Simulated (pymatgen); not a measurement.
# Ho₂Ga₈Co: neutron powder diffraction

Ho₂Ga₈Co is tetragonal, space group P4/mmm (No. 123). The neutron powder pattern was calculated from the crystal structure from 0° to 40° for neutrons of 1 Å (kinematic theory, the nuclei alone scatter, B factors of 0.6 to 0.9 Å²). Only the 25 strongest lines are included.

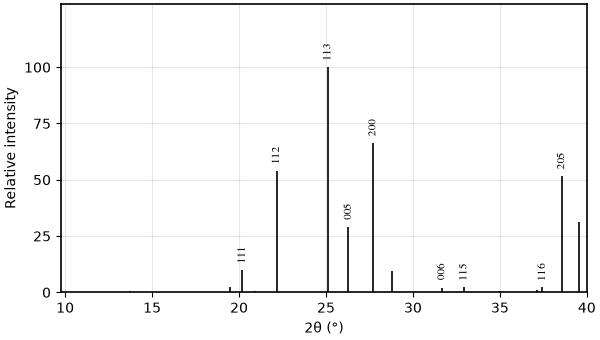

## Questions

1. What d belongs to the highest line, at 2θ = 25.11°?
2. Where would the line at 27.70° stand with neutrons of 1.54 Å?
3. (200) stands at 27.70° and (005) at 26.28°. What are a and c of this tetragonal cell?
4. How many lines reach a fifth of the strongest?

## Answers

1. d = λ / (2 sin θ) = 1.0000 / (2 × sin 12.555°) = 2.300 Å; the planes are (113).
2. The spacing stays at 2.089 Å, so sin θ = 1.54 / (2 × 2.089) = 0.3686 and 2θ = 43.3°.
3. (200) gives a = d√(h² + k²) = 2.089 × 2.000 = 4.18 Å; (005) gives c = 5d = 5 × 2.200 = 11.00 Å.
4. Six: at 22.2°, 25.1°, 26.3°, 27.7°, 38.5° and 39.6°.

The run (pymatgen, neutron powder pattern, Ho2Ga8Co) took 1.2 s on 1 thread of Arm Neoverse V2, shared host.
